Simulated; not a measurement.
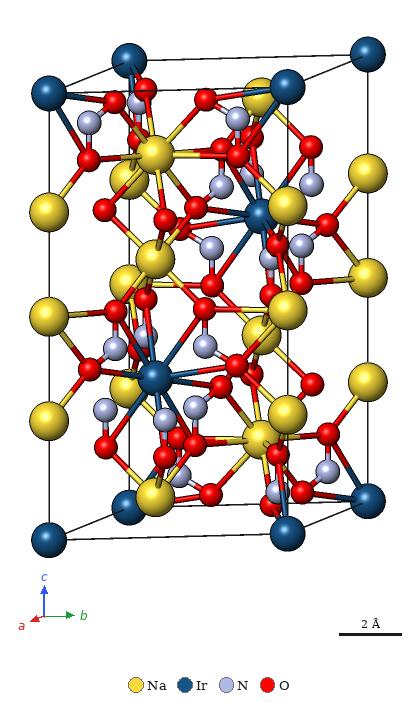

Fig. 1: The starting structure (ball-and-stick view of the cell 3 times as large as that of the calculation, set on its symmetry axes, seen slightly off an axis).

## Geometry relaxation of Na$_{3}$IrN$_{6}$O$_{12}$ (part 1 of 3)

Na$_{3}$IrN$_{6}$O$_{12}$ (R-3m, 22 atoms in the cell), computed with DFT, PBE, plane-wave PAW, default files, scalar-relativistic, no spin polarisation.

It belongs to a series of runs on one base structure; here: volume scaled by 0.99, ions relaxed.

### Input
```yaml
crystal:
  lattice:
    - [3.9701831482, 2.2921863093, 4.9208691767]
    - [-3.9701831482, 2.2921863093, 4.9208691767]
    - [0.0, -4.5843726187, 4.9208691767]
  atoms:
    - { symbol: Na, position: [0.5, 0.5, 0.5] }
    - { symbol: Na, position: [0.2662957254, 0.2662957254, 0.2662957254] }
    - { symbol: Na, position: [0.7337042746, 0.7337042746, 0.7337042746] }
    - { symbol: Ir, position: [0.0, 0.0, 0.0] }
    - { symbol: "N", position: [0.2026655583, 0.2026655583, 0.8253751562] }
    - { symbol: "N", position: [0.8253751562, 0.2026655583, 0.2026655583] }
    - { symbol: "N", position: [0.2026655583, 0.8253751562, 0.2026655583] }
    - { symbol: "N", position: [0.7973344417, 0.7973344417, 0.1746248438] }
    - { symbol: "N", position: [0.7973344417, 0.1746248438, 0.7973344417] }
    - { symbol: "N", position: [0.1746248438, 0.7973344417, 0.7973344417] }
    - { symbol: O, position: [0.2850110518, 0.2850110518, 0.9113751673] }
    - { symbol: O, position: [0.9113751673, 0.2850110518, 0.2850110518] }
    - { symbol: O, position: [0.2850110518, 0.9113751673, 0.2850110518] }
    - { symbol: O, position: [0.7149889482, 0.7149889482, 0.0886248327] }
    - { symbol: O, position: [0.7149889482, 0.0886248327, 0.7149889482] }
    - { symbol: O, position: [0.0886248327, 0.7149889482, 0.7149889482] }
    - { symbol: O, position: [0.242848562, 0.242848562, 0.6263224879] }
    - { symbol: O, position: [0.6263224879, 0.242848562, 0.242848562] }
    - { symbol: O, position: [0.242848562, 0.6263224879, 0.242848562] }
    - { symbol: O, position: [0.757151438, 0.757151438, 0.3736775121] }
    - { symbol: O, position: [0.757151438, 0.3736775121, 0.757151438] }
    - { symbol: O, position: [0.3736775121, 0.757151438, 0.757151438] }
kpoints:
  mp_grid: { grid: [4, 4, 4] }
scf:
  occupations: { method: fermi_dirac, width: 0.02 }
hamiltonian:
  xc: pbe
  pseudopotentials: { kind: paw }
output:
  forces: true
  stress: true
  populations: true
  efg:
    quadrupole_moments_barn: { Na: 0.104, Ir: 0.751, "N": 0.02044, O: -0.02558 }
    contact_densities: true
relax:
  f_tol: 0.02
  max_steps: 60
```

Launch command:
```bash
dft run input.yaml --threads 4 --pin off --max-ram 8192MiB --backend cpu --events-out ev --progress --plain --runs-dir out
```

### The program's output
```
Warning: output.stress: scf.convergence.dr2_threshold = 1e-7 eV (the SCF's general default) is looser than the 2.2e-9 eV advised for a printed stress (1e-10 eV for each atom of the cell: 22). What an SCF threshold leaves in a stress goes as its square root, and in the free energy as the threshold itself, and one threshold admits the most on a small cell: of the crystals measured, under no hybrid functional and no lock of the moments, on runs that ended without the residual-converged pass, on stresses that held no estimate of that error, the worst erred by over 100 MPa in a component at 1e-7 eV an atom and by under 5 at 1e-10. Every solve of this run answers to scf.convergence.dr2_threshold, and the tensor of one is reported: a single SCF on the reported geometry and on this run's grids (its basis.xc_grid and basis.ecutrho_ratio typed), with scf.convergence.dr2_threshold at 2.2e-9 eV or tighter, prints it and tightens no other solve. Else set scf.convergence.dr2_threshold to 2.2e-9 eV or tighter. The threshold is an SCF's pass mark: one that does not reach it within its budget of iterations ends unconverged, or closes short of it on a stop that the run arms, and scf.convergence.dr2_threshold's page says what that costs each kind of run
Ir: output.efg is read without spin–orbit coupling, which moves field gradients at and beside such atoms by some per cent and up to a factor of two; PAW files take it under magnetization.noncollinear and magnetization.spin_orbit
Engine: dft, x86_64-unknown-linux-gnu
Pseudopotentials: kind: paw
Pseudopotential: Na, paw, valence charge 9, recommended cutoff 420 eV (normal), Na.paw
Pseudopotential: Ir, paw, valence charge 17, recommended cutoff 420 eV (normal), Ir.paw
Pseudopotential: N, paw, valence charge 5, recommended cutoff 420 eV (normal), N.paw
Pseudopotential: O, paw, valence charge 6, recommended cutoff 420 eV (normal), O.paw
Functional definition: PBE
  parameter kappa = 0.804
  parameter beta = 0.06672455060314922
  exchange = pbe_x(kappa = kappa, mu = beta*pi^2/3)
  correlation = pbe_c(beta = beta)
Crystal: 22 atoms, lattice volume = 268.691 Å³
Basis set: ecut = 420 eV, 5225 PW (Γ), exchange–correlation on 90×90×90 points (8 copies of the dense FFT grid, shifted against one another)
Bands: 95, of which v1, the nominal top of the filled ones, is band 73 counted from 1 (72 counted from 0)
Symmetry: 12 space group operations
Space group: R-3m (ITA 166), of the structure as read, at distance tolerance 6.5e-5 Å
k-points: 13 of 64
Non-local potential: Na, projectors of the file, l = 0: 3, l = 1: 2, l = 2: 1
Non-local potential: Ir, projectors of the file, l = 0: 3, l = 1: 2, l = 2: 2, l = 3: 1
Non-local potential: N, projectors of the file, l = 0: 2, l = 1: 2, l = 2: 1
Non-local potential: O, projectors of the file, l = 0: 2, l = 1: 2, l = 2: 1
PAW form: soft (Blöchl's): semilocal exchange-correlation on the pseudo side does not see the compensation charge
PAW one-centre angular grid: Na, 110 points (default); XC on 64 Gauss nodes
PAW one-centre angular grid: Ir, 590 points (default); XC on 64 Gauss nodes
PAW one-centre angular grid: N, 110 points (default); XC on 64 Gauss nodes
PAW one-centre angular grid: O, 110 points (default); XC on 64 Gauss nodes
Initial density: superposition of atomic densities (neutral atoms: chi_scale 0, normalization atom), corrected by the library's trained network
Initial wavefunctions: pseudopotential atomic-orbital guess
Functional: x = pbe(κ = 0.804, μ = 0.2195149727645171), c = pbe(β = 0.06672455060314922)
SCF iter   1: F=—  HF=-25493.813404 eV  |F-HF|=—  |Δ(HF+E_count)|=         —  Δρ=6.29e-3  dr2=1.13e-1  ethr=1.77e-3  ⟨swp⟩=6.6  Hψ=4934  notcnv=0  defer=81
preconditioner: auto → Resta (q_TF=auto, 2.465 Å⁻¹)  ε∞=3.1  [insulator: Δε(μ)=2.636 eV  Ē_g=17.789 eV  σ=0.020 eV  W_gap=1.00  n_scr=68 (ndim 8)  ℏωp=26.0 eV  f_vac=0.158  D(μ)=0.00/eV (n_scr^D=0)  ε∞_Penn≈3.1]
SCF iter   2: F=—  HF=-25493.806668 eV  |F-HF|=—  |Δ(HF+E_count)|=   6.74e-3  Δρ=3.90e-3  dr2=3.63e-2  ethr=7.75e-5  ⟨swp⟩=3.0  Hψ=1931  notcnv=0  defer=182
SCF iter   3: F=—  HF=-25493.803152 eV  |F-HF|=—  |Δ(HF+E_count)|=   3.52e-3  Δρ=1.82e-3  dr2=4.52e-3  ethr=2.49e-5  ⟨swp⟩=2.0  Hψ=2054  notcnv=0  defer=182
SCF iter   4: F=—  HF=-25493.803965 eV  |F-HF|=—  |Δ(HF+E_count)|=   8.13e-4  Δρ=7.35e-4  dr2=1.22e-3  ethr=3.09e-6  ⟨swp⟩=2.0  Hψ=1623  notcnv=0  defer=182
SCF iter   5: F=—  HF=-25493.803848 eV  |F-HF|=—  |Δ(HF+E_count)|=   1.17e-4  Δρ=1.88e-4  dr2=1.09e-4  ethr=8.37e-7  ⟨swp⟩=2.0  Hψ=1716  notcnv=0  defer=182
SCF iter   6: F=—  HF=-25493.803881 eV  |F-HF|=—  |Δ(HF+E_count)|=   3.31e-5  Δρ=1.55e-4  dr2=6.69e-5  ethr=7.45e-8  ⟨swp⟩=2.0  Hψ=1716  notcnv=0  defer=182
SCF iter   7: F=-25493.803878 eV  HF=-25493.803877 eV  |F-HF|=5.94e-7  |Δ(HF+E_count)|=   3.60e-6  Δρ=3.10e-5  dr2=2.03e-6  ethr=6.85e-9  ⟨swp⟩=3.0  Hψ=4369  notcnv=0
SCF 1 converged in 7 iterations: F = -25493.803878 eV  dr2 = 2.03e-6
  greatest PAW one-centre occupation: 1.000 electrons in one spin orbital (limit 2), on the Ir atom at site 3 (counted from 0), in its partial waves of l = 0
relax step   1: F+E_penalty+E_count = -25493.80387797 eV  Δ(F+E_penalty+E_count) = +0.000e0 eV  max|allowed force component| = 2.861e-1 eV/Å  Δτ_max = 0.0000 Å  (7 SCF iters, dr2 threshold 1.00e-5 eV, accepted)
Initial density: handed on by an earlier stage of this run
Initial wavefunctions: those handed on with the density
iter 1 solved again at ethr=3.85e-6 eV; its pass at ethr=3.10e-3 eV (dr2=5.62e-3 eV) is discarded
SCF iter   1: F=—  HF=-25493.812990 eV  |F-HF|=—  |Δ(HF+E_count)|=         —  Δρ=2.68e-3  dr2=5.81e-3  ethr=3.85e-6  ⟨swp⟩=1.0  Hψ=2964  notcnv=0  defer=182
preconditioner: auto → Resta (q_TF=auto, 2.465 Å⁻¹)  ε∞=3.1  [insulator: Δε(μ)=2.602 eV  Ē_g=17.751 eV  σ=0.020 eV  W_gap=1.00  n_scr=68 (ndim 8)  ℏωp=26.0 eV  f_vac=0.155  D(μ)=0.00/eV (n_scr^D=0)  ε∞_Penn≈3.1]
SCF iter   2: F=—  HF=-25493.812229 eV  |F-HF|=—  |Δ(HF+E_count)|=   7.61e-4  Δρ=1.27e-3  dr2=1.34e-3  ethr=3.85e-6  ⟨swp⟩=2.0  Hψ=2015  notcnv=0  defer=182
SCF iter   3: F=—  HF=-25493.811497 eV  |F-HF|=—  |Δ(HF+E_count)|=   7.32e-4  Δρ=6.42e-4  dr2=3.26e-4  ethr=9.15e-7  ⟨swp⟩=2.1  Hψ=1558  notcnv=0  defer=182
SCF iter   4: F=—  HF=-25493.811506 eV  |F-HF|=—  |Δ(HF+E_count)|=   9.24e-6  Δρ=1.54e-4  dr2=3.56e-5  ethr=2.23e-7  ⟨swp⟩=2.1  Hψ=1650  notcnv=0  defer=182
SCF iter   5: F=-25493.811505 eV  HF=-25493.811506 eV  |F-HF|=6.54e-7  |Δ(HF+E_count)|=   6.36e-7  Δρ=5.08e-5  dr2=4.08e-6  ethr=3.50e-9  ⟨swp⟩=3.0  Hψ=4598  notcnv=0
SCF 2 converged in 5 iterations: F = -25493.811505 eV  dr2 = 4.08e-6
relax step   2: F+E_penalty+E_count = -25493.81150486 eV  Δ(F+E_penalty+E_count) = -7.627e-3 eV  max|allowed force component| = 8.430e-2 eV/Å  Δτ_max = 0.0077 Å  (5 SCF iters, dr2 threshold 5.11e-6 eV, accepted)
SCF iter   1: F=—  HF=-25493.812851 eV  |F-HF|=—  |Δ(HF+E_count)|=         —  Δρ=4.41e-4  dr2=2.06e-4  ethr=7.28e-7  ⟨swp⟩=2.0  Hψ=2392  notcnv=0  defer=182
preconditioner: auto → Resta (q_TF=auto, 2.465 Å⁻¹)  ε∞=3.2  [insulator: Δε(μ)=2.601 eV  Ē_g=17.744 eV  σ=0.020 eV  W_gap=1.00  n_scr=68 (ndim 8)  ℏωp=26.0 eV  f_vac=0.154  D(μ)=0.00/eV (n_scr^D=0)  ε∞_Penn≈3.2]
SCF iter   2: F=—  HF=-25493.812121 eV  |F-HF|=—  |Δ(HF+E_count)|=   7.30e-4  Δρ=1.74e-4  dr2=2.29e-5  ethr=1.41e-7  ⟨swp⟩=2.3  Hψ=1998  notcnv=0  defer=182
SCF iter   3: F=—  HF=-25493.812121 eV  |F-HF|=—  |Δ(HF+E_count)|=   7.28e-8  Δρ=6.19e-5  dr2=5.15e-6  ethr=1.57e-8  ⟨swp⟩=2.0  Hψ=1827  notcnv=0  defer=182
SCF iter   4: F=—  HF=-25493.812121 eV  |F-HF|=—  |Δ(HF+E_count)|=   3.18e-7  Δρ=2.56e-5  dr2=8.57e-7  ethr=3.52e-9  ⟨swp⟩=2.0  Hψ=1911  notcnv=0  defer=182
SCF iter   5: F=—  HF=-25493.812121 eV  |F-HF|=—  |Δ(HF+E_count)|=   1.38e-7  Δρ=1.29e-5  dr2=4.52e-7  ethr=3.04e-10  ⟨swp⟩=4.0  Hψ=3784  notcnv=0
SCF iter   6: F=-25493.812121 eV  HF=-25493.812121 eV  |F-HF|=1.53e-8  |Δ(HF+E_count)|=   5.01e-8  Δρ=2.96e-6  dr2=2.57e-8  ethr=3.04e-10  ⟨swp⟩=4.0  Hψ=3559  notcnv=0
SCF 3 converged in 6 iterations: F = -25493.812121 eV  dr2 = 2.57e-8
relax step   3: F+E_penalty+E_count = -25493.81212074 eV  Δ(F+E_penalty+E_count) = -6.159e-4 eV  max|allowed force component| = 1.291e-2 eV/Å  Δτ_max = 0.0012 Å  (6 SCF iters, dr2 threshold 4.44e-7 eV, accepted)
iter 1 solved again at ethr=2.22e-11 eV; its pass at ethr=3.10e-3 eV (dr2=3.24e-8 eV) is discarded
SCF iter   1: F=—  HF=-25493.812635 eV  |F-HF|=—  |Δ(HF+E_count)|=         —  Δρ=5.02e-6  dr2=3.34e-8  ethr=2.22e-11  ⟨swp⟩=2.0  Hψ=3661  notcnv=0  defer=182
preconditioner: auto → Resta (q_TF=auto, 2.465 Å⁻¹)  ε∞=3.2  [insulator: Δε(μ)=2.602 eV  Ē_g=17.745 eV  σ=0.020 eV  W_gap=1.00  n_scr=68 (ndim 8)  ℏωp=26.0 eV  f_vac=0.154  D(μ)=0.00/eV (n_scr^D=0)  ε∞_Penn≈3.2]
SCF iter   2: F=—  HF=-25493.812121 eV  |F-HF|=—  |Δ(HF+E_count)|=   5.15e-4  Δρ=2.67e-6  dr2=1.69e-8  ethr=2.22e-11  ⟨swp⟩=4.4  Hψ=4135  notcnv=0
SCF iter   3: F=-25493.812121 eV  HF=-25493.812121 eV  |F-HF|=8.64e-9  |Δ(HF+E_count)|=   1.23e-8  Δρ=1.48e-6  dr2=6.99e-9  ethr=1.16e-11  ⟨swp⟩=2.0  Hψ=3090  notcnv=0
SCF 4 converged in 3 iterations: F = -25493.812121 eV  dr2 = 6.99e-9
relax step   4: F+E_penalty+E_count = -25493.81212074 eV  Δ(F+E_penalty+E_count) = -3.027e-9 eV  max|allowed force component| = 1.293e-2 eV/Å  Δτ_max = 0.0000 Å  (3 SCF iters, accepted)
```

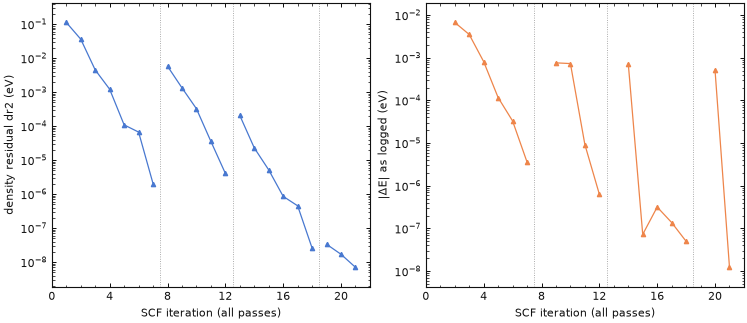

Fig. 2: Convergence of the self-consistent field: density residual dr2 and size of the energy change against the SCF iteration. The dotted lines part the SCF passes of the relaxation: geometry steps, rejected trials and re-solves on a re-selected basis. The passes take 7, 5, 6 and 3 iterations.

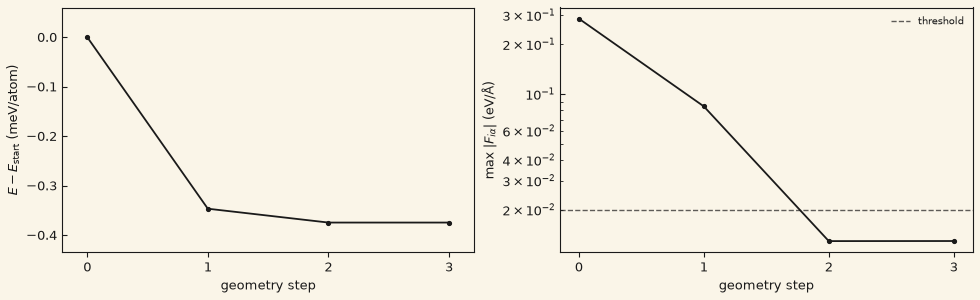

Fig. 3: Progress of the relaxation, step by step (the first geometry is step 0 here and step 1 in the log). The largest moves, 0.008 Å, are those of O11, O12, O13, O14, O15 and O16. Largest moves by element: O 0.008 Å, N 0.005 Å, Na 0.001 Å. Ir stays in place. The cell stays as it was. Among the contacts that change: Ir4–O11 2.923 → 2.932 Å, Ir4–O17 2.880 → 2.886 Å, Na2–O17 2.338 → 2.332 Å, Na1–O11 2.873 → 2.868 Å. The space group stays R-3m (No. 166). After 3 geometry steps the energy has fallen by 0.4 meV per atom. Largest force component: 0.29 eV/Å at the start, 0.013 eV/Å at the end. (Atoms are counted from 1 in the order of the input.)

```
NSCF: frozen V_eff on 13 k-points
the band table was solved once a step of the walk had ended and its energy, with any forces and stress, was formed, with the checks that follow a solve (6291 applications of the Hamiltonian). They found nothing against the state; the energy, forces and stress were not computed again (output.eigenvalues in the input reference)
SCF converged after 3 iterations
Free energy (F): -25493.812121 eV
Harris-Foulkes:  -25493.812121 eV  (|F-HF|=8.64e-9)
Internal energy: -25493.812121 eV  (E = F + TS)
E sigma→0 (E₀):  -25493.812121 eV
Fermi energy:    4.593751 eV
--- Per-component energies (eV) ---
  E_band       = -1629.242156
  E_kinetic    = 3859.271175
  E_local      = -13549.575423  (includes V_loc(G=0)·N_el)
  E_nonlocal   = 1273.620509
  E_hartree    = 4846.430109
  E_xc         = -1612.675497
  E_vxc        = -2013.498253  (∫ρ·V_xc dr)
  E_paw        = -12671.048189  (= ΣΔE_a)
  E_vpaw       = -891.952966  (= ΣTr[D̂ρ^β])
  E_aug_tail   = 0.030073  (compensation charges beyond the density's cutoff)
  E_ewald      = -7639.864878
  E_smearing   = -0.000000  (= −TS)
  E_closure    = -0.000000  (closes the sum)
  Σ components = -25493.812121   (vs F -25493.812121, Δ=0.00e0)
--- Forces (eV/Å), atoms counted from 1 ---
  atom   1  Na     0.00000000     0.00000000     0.00000000
  atom   2  Na    -0.00000000    -0.00000000     0.00355706
  atom   3  Na     0.00000000     0.00000000    -0.00355706
  atom   4  Ir     0.00000000     0.00000000     0.00000000
  atom   5  N      0.00000000    -0.01292627    -0.00764025
  atom   6  N      0.01119447     0.00646313    -0.00764025
  atom   7  N     -0.01119447     0.00646313    -0.00764025
  atom   8  N      0.00000000     0.01292627     0.00764025
  atom   9  N      0.01119447    -0.00646313     0.00764025
  atom  10  N     -0.01119447    -0.00646313     0.00764025
  atom  11  O     -0.00000000     0.00457217     0.00527724
  atom  12  O     -0.00395962    -0.00228608     0.00527724
  atom  13  O      0.00395962    -0.00228608     0.00527724
  atom  14  O      0.00000000    -0.00457217    -0.00527724
  atom  15  O     -0.00395962     0.00228608    -0.00527724
  atom  16  O      0.00395962     0.00228608    -0.00527724
  atom  17  O     -0.00000000     0.00687189    -0.00106055
  atom  18  O     -0.00595123    -0.00343595    -0.00106055
  atom  19  O      0.00595123    -0.00343595    -0.00106055
  atom  20  O     -0.00000000    -0.00687189     0.00106055
  atom  21  O     -0.00595123     0.00343595     0.00106055
  atom  22  O      0.00595123     0.00343595     0.00106055
  max |Σ_I F_I| component: 2.17e-18 eV/Å
--- Stress (GPa, compression-positive) ---
        2.276899       0.000000       0.000000
        0.000000       2.276899      -0.000000
        0.000000      -0.000000       2.291863
  P = ⅓ Tr σ = 2.2819 GPa (22.819 kbar)
```

Timing: the run behind this (22 atoms in its input) needed 12 s on 4 threads of Intel Xeon 6975P-C (Granite Rapids). The host was shared, and the program was a development build.
